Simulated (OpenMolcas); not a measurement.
**Co³⁺: multiconfigurational calculation**

- system: Co³⁺, among 6 point charges of −2 e at 1.96 Å, tetragonal octahedron (D4h), axial distortion 1.17, whose field is part of the energies.
- method: state-averaged SS-CASPT2, IPEA shift 0.25, imaginary shift 0.1 hartree, closed shells 3s 3p correlated, active space 6 electrons in the shell 3d, basis ANO-RCC-VDZP, DKH2 scalar Hamiltonian, spin-orbit coupling by RASSI with atomic mean-field integrals (OpenMolcas)

The input:
```
&GATEWAY
Coord
1

Co 0.0 0.0 0.0
Basis=ANO-RCC-VDZP
Group=XYZ
NoMove
AngMom=0.0 0.0 0.0
AMFI
XField
3 Angstrom 0
1.960000 0.000000 0.000000 -2.000000
0.000000 1.960000 0.000000 -2.000000
0.000000 0.000000 2.293200 -2.000000
&SEWARD
&RASSCF
FileOrb=start.orb
Symmetry=1
Spin=5
nActEl=6 0 0
Inactive=3 6
Ras2=5 0
CIRoot=5 5 1
SDav=5
CIMx=300
Iter=120 100
PrWF=0.3
OrbListing=Nothing
MaxOrb=0
>>> COPY $Project.JobIph JOB001
&RASSCF
FileOrb=start.orb
Symmetry=1
Spin=3
nActEl=6 0 0
Inactive=3 6
Ras2=5 0
CIRoot=45 45 1
SDav=45
CIMx=300
Iter=120 100
PrWF=0.3
OrbListing=Nothing
MaxOrb=0
>>> COPY $Project.JobIph JOB002
&RASSCF
FileOrb=start.orb
Symmetry=1
Spin=1
nActEl=6 0 0
Inactive=3 6
Ras2=5 0
CIRoot=50 50 1
SDav=50
CIMx=300
Iter=120 100
PrWF=0.3
OrbListing=Nothing
MaxOrb=0
>>> COPY $Project.JobIph JOB003
&RASSI
NrOfJobIphs=3 5 45 50
1 2 3 4 5
1 2 3 4 5 6 7 8 9 10 11 12 13 14 15 16 17 18 19 20 21 22 23 24 25 26 27
28 29 30 31 32 33 34 35 36 37 38 39 40 41 42 43 44 45
1 2 3 4 5 6 7 8 9 10 11 12 13 14 15 16 17 18 19 20 21 22 23 24 25 26 27
28 29 30 31 32 33 34 35 36 37 38 39 40 41 42 43 44 45 46 47 48 49 50
IphNames
JOB001
JOB002
JOB003
EJob
SpinOrbit
DIPRint=1.0
SOCoupling=1000.0
Subsets=2
Property=9
'ANGMOM' 1 'ANGMOM' 2 'ANGMOM' 3 'MLTPL  1' 1 'MLTPL  1' 2 'MLTPL  1' 3
'AMFI' 1 'AMFI' 2 'AMFI' 3
SOProperty=3
'ANGMOM' 1 'ANGMOM' 2 'ANGMOM' 3
>>> COPY JOB001 $Project.JobIph
&CASPT2
Multistate=5 1 2 3 4 5
NoMult
Frozen=2 3
IPEA=0.25
Imaginary=0.1
MaxIter=60
WThr=0.0 0.3 0.05
PrWF=0.5
NoMix
>>> COPY JOB002 $Project.JobIph
&CASPT2
Multistate=45 1 2 3 4 5 6 7 8 9 10 11 12 13 14 15 16 17 18 19 20 21 22
23 24 25 26 27 28 29 30 31 32 33 34 35 36 37 38 39 40 41 42 43 44 45
NoMult
Frozen=2 3
IPEA=0.25
Imaginary=0.1
MaxIter=60
WThr=0.0 0.3 0.05
PrWF=0.5
NoMix
>>> COPY JOB003 $Project.JobIph
&CASPT2
Multistate=50 1 2 3 4 5 6 7 8 9 10 11 12 13 14 15 16 17 18 19 20 21 22
23 24 25 26 27 28 29 30 31 32 33 34 35 36 37 38 39 40 41 42 43 44 45 46
47 48 49 50
NoMult
Frozen=2 3
IPEA=0.25
Imaginary=0.1
MaxIter=60
WThr=0.0 0.3 0.05
PrWF=0.5
NoMix
```

The file start.orb holds starting orbitals from an earlier step. A driver script formed the levels outside the program, from RASSI's spin-orbit matrix and the CASPT2 energies (for multi-state variants, the effective Hamiltonian), averaged over the components of each term or state. The log and the time are those of the CASPT2 step.

Command:
```bash
OMP_NUM_THREADS=1 MOLCAS_MEM=1689 MOLCAS_PROJECT=a pymolcas a.inp > a.log  # once for each step of the input, in one work folder
```

Log (extracts):
```
--- CASPT2 ---
Orbital specifications:
      -----------------------

      Symmetry species                           1   2
                                                ag  au
      Frozen orbitals                            2   3
      Inactive orbitals                          1   3
      Active orbitals                            5   0
      Secondary orbitals                         7  13
      Deleted orbitals                           0   0
      Number of basis functions                 15  19
Type of calculation                        SS-CASPT2
      Fock operator                              state-specific
      IPEA shift                                 0.25
      Real shift                                 0.00
      Imaginary shift                            0.10
      The input orbitals will be transformed to quasi-canonical
Reference energy:       -1399.1075138605
      E2 (Non-variational):      -0.3105815238
      Shift correction:          -0.0000776660
      E2 (Variational):          -0.3106591898
      Total energy:           -1399.4181730504
      Residual norm:              0.0000004822
      Reference weight:           0.95624
      Contributions to the CASPT2 correlation energy
      Active & Virtual Only:         -0.0945774538
      One Inactive Excited:          -0.1500373833
      Two Inactive Excited:          -0.0659666867
Reference energy:       -1399.1075138605
      E2 (Non-variational):      -0.3105815238
      Shift correction:          -0.0000776660
      E2 (Variational):          -0.3106591898
      Total energy:           -1399.4181730504
      Residual norm:              0.0000004822
      Reference weight:           0.95624
      Contributions to the CASPT2 correlation energy
      Active & Virtual Only:         -0.0945774538
      One Inactive Excited:          -0.1500373833
      Two Inactive Excited:          -0.0659666867
::    CASPT2 Root  1     Total energy:  -1399.41817305
::    CASPT2 Root  2     Total energy:  -1399.41817305
::    CASPT2 Root  3     Total energy:  -1399.40895814
::    CASPT2 Root  4     Total energy:  -1399.40422802
::    CASPT2 Root  5     Total energy:  -1399.38285837
--- CASPT2 ---
Orbital specifications:
      -----------------------

      Symmetry species                           1   2
                                                ag  au
      Frozen orbitals                            2   3
      Inactive orbitals                          1   3
      Active orbitals                            5   0
      Secondary orbitals                         7  13
      Deleted orbitals                           0   0
      Number of basis functions                 15  19
Type of calculation                        SS-CASPT2
      Fock operator                              state-specific
      IPEA shift                                 0.25
      Real shift                                 0.00
      Imaginary shift                            0.10
      The input orbitals will be transformed to quasi-canonical
Reference energy:       -1398.9951305595
      E2 (Non-variational):      -0.3159031983
      Shift correction:          -0.0000834205
      E2 (Variational):          -0.3159866189
      Total energy:           -1399.3111171784
      Residual norm:              0.0000003969
      Reference weight:           0.95574
      Contributions to the CASPT2 correlation energy
      Active & Virtual Only:         -0.0951501751
      One Inactive Excited:          -0.1570074330
      Two Inactive Excited:          -0.0637455903
Reference energy:       -1398.9951305595
      E2 (Non-variational):      -0.3159032032
      Shift correction:          -0.0000834206
      E2 (Variational):          -0.3159866237
      Total energy:           -1399.3111171832
      Residual norm:              0.0000003962
      Reference weight:           0.95574
      Contributions to the CASPT2 correlation energy
      Active & Virtual Only:         -0.0951501825
      One Inactive Excited:          -0.1570074336
      Two Inactive Excited:          -0.0637455871
::    CASPT2 Root  1     Total energy:  -1399.31111718
::    CASPT2 Root  2     Total energy:  -1399.31111718
::    CASPT2 Root  3     Total energy:  -1399.30619441
::    CASPT2 Root  4     Total energy:  -1399.30660556
::    CASPT2 Root  5     Total energy:  -1399.30235709
::    CASPT2 Root  6     Total energy:  -1399.30235709
::    CASPT2 Root  7     Total energy:  -1399.30450755
::    CASPT2 Root  8     Total energy:  -1399.30147358
::    CASPT2 Root  9     Total energy:  -1399.30147358
::    CASPT2 Root 10     Total energy:  -1399.29372735
::    CASPT2 Root 11     Total energy:  -1399.29589701
::    CASPT2 Root 12     Total energy:  -1399.29845973
::    CASPT2 Root 13     Total energy:  -1399.29845973
::    CASPT2 Root 14     Total energy:  -1399.29834660
::    CASPT2 Root 15     Total energy:  -1399.29104161
::    CASPT2 Root 16     Total energy:  -1399.28473133
::    CASPT2 Root 17     Total energy:  -1399.28473133
::    CASPT2 Root 18     Total energy:  -1399.28736665
::    CASPT2 Root 19     Total energy:  -1399.28609315
::    CASPT2 Root 20     Total energy:  -1399.28609315
::    CASPT2 Root 21     Total energy:  -1399.27226286
::    CASPT2 Root 22     Total energy:  -1399.27642189
::    CASPT2 Root 23     Total energy:  -1399.27457715
::    CASPT2 Root 24     Total energy:  -1399.27457715
::    CASPT2 Root 25     Total energy:  -1399.27017316
::    CASPT2 Root 26     Total energy:  -1399.26151087
::    CASPT2 Root 27     Total energy:  -1399.26228066
::    CASPT2 Root 28     Total energy:  -1399.26048926
::    CASPT2 Root 29     Total energy:  -1399.25548423
::    CASPT2 Root 30     Total energy:  -1399.25548424
--- CASPT2 ---
Orbital specifications:
      -----------------------

      Symmetry species                           1   2
                                                ag  au
      Frozen orbitals                            2   3
      Inactive orbitals                          1   3
      Active orbitals                            5   0
      Secondary orbitals                         7  13
      Deleted orbitals                           0   0
      Number of basis functions                 15  19
Type of calculation                        SS-CASPT2
      Fock operator                              state-specific
      IPEA shift                                 0.25
      Real shift                                 0.00
      Imaginary shift                            0.10
      The input orbitals will be transformed to quasi-canonical
Reference energy:       -1398.9441750558
      E2 (Non-variational):      -0.3118200925
      Shift correction:          -0.0000753194
      E2 (Variational):          -0.3118954119
      Total energy:           -1399.2560704677
      Residual norm:              0.0000002269
      Reference weight:           0.95785
      Contributions to the CASPT2 correlation energy
      Active & Virtual Only:         -0.0936932171
      One Inactive Excited:          -0.1543932561
      Two Inactive Excited:          -0.0637336193
Reference energy:       -1398.9388945748
      E2 (Non-variational):      -0.3161185557
      Shift correction:          -0.0000841968
      E2 (Variational):          -0.3162027524
      Total energy:           -1399.2550973272
      Residual norm:              0.0000004510
      Reference weight:           0.95592
      Contributions to the CASPT2 correlation energy
      Active & Virtual Only:         -0.0948024914
      One Inactive Excited:          -0.1597167432
      Two Inactive Excited:          -0.0615993210
::    CASPT2 Root  1     Total energy:  -1399.25607047
::    CASPT2 Root  2     Total energy:  -1399.25509733
::    CASPT2 Root  3     Total energy:  -1399.25509733
::    CASPT2 Root  4     Total energy:  -1399.24871769
::    CASPT2 Root  5     Total energy:  -1399.24740479
::    CASPT2 Root  6     Total energy:  -1399.24596443
::    CASPT2 Root  7     Total energy:  -1399.24666833
::    CASPT2 Root  8     Total energy:  -1399.24666833
::    CASPT2 Root  9     Total energy:  -1399.24333084
::    CASPT2 Root 10     Total energy:  -1399.24125319
::    CASPT2 Root 11     Total energy:  -1399.24201257
::    CASPT2 Root 12     Total energy:  -1399.23961554
::    CASPT2 Root 13     Total energy:  -1399.23961554
::    CASPT2 Root 14     Total energy:  -1399.23492513
::    CASPT2 Root 15     Total energy:  -1399.22385492
::    CASPT2 Root 16     Total energy:  -1399.22385493
::    CASPT2 Root 17     Total energy:  -1399.23335258
::    CASPT2 Root 18     Total energy:  -1399.22519275
::    CASPT2 Root 19     Total energy:  -1399.22269020
::    CASPT2 Root 20     Total energy:  -1399.22311630
::    CASPT2 Root 21     Total energy:  -1399.22192262
::    CASPT2 Root 22     Total energy:  -1399.22192261
::    CASPT2 Root 23     Total energy:  -1399.22639022
::    CASPT2 Root 24     Total energy:  -1399.21341911
::    CASPT2 Root 25     Total energy:  -1399.21224824
::    CASPT2 Root 26     Total energy:  -1399.21224824
::    CASPT2 Root 27     Total energy:  -1399.20533041
::    CASPT2 Root 28     Total energy:  -1399.19028205
::    CASPT2 Root 29     Total energy:  -1399.17996046
::    CASPT2 Root 30     Total energy:  -1399.17996046
```

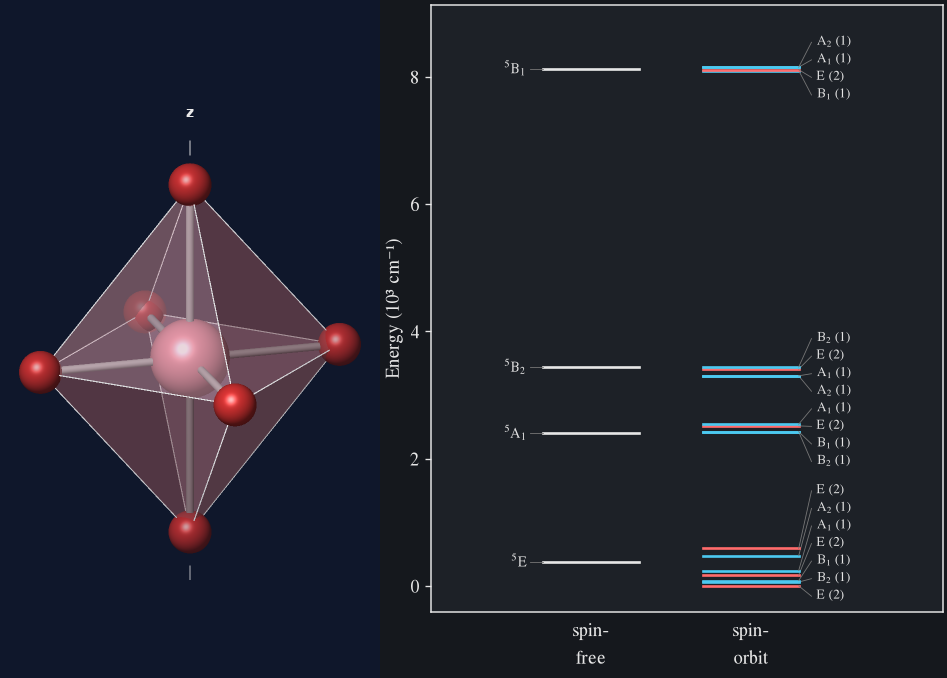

Fig. 1: Co³⁺ (3d⁶) among 6 point charges of −2 e at 1.96 Å, arranged as: tetragonal octahedron (D4h), axial distortion 1.17, with its levels. Labels give the representation in O, Td, D4 or D3 as the site allows (double group for half-integer spin) where it could be assigned and, in brackets, the degeneracy; spin-free states, where drawn, share the zero of the spin-orbit levels. The ground level is E, doubly degenerate, 100 % from states of spin multiplicity 5. Its principal g values are 0.00, 0.00 and 9.95, easy-axis. The next level lies at 60 cm⁻¹ (B₂). The lowest spin-free state is ⁵E, from the free-ion D term; of the same spin there follow at 2,020 cm⁻¹ (⁵A₁), 3,060 cm⁻¹ (⁵B₂) and 7,750 cm⁻¹ (⁵B₁) above it.

Key numbers:

```
                                 quantity                      value
                                  outcome                  converged
      energy of the lowest spin-free term        −1399.41817 hartree
    energy of the lowest spin-orbit level        −1399.41988 hartree
                CASPT2 correlation energy            −0.3107 hartree
largest spread among components of a term                   0.0 cm⁻¹
                  lowest reference weight                      0.946
                                 hardware  1 CPU thread, shared host
                                wall time                      5.6 s
```

Remarks:

Limits: point charges lack covalency, field too small at true ligand charges; small active space favours high spin, ground spin may be wrong.
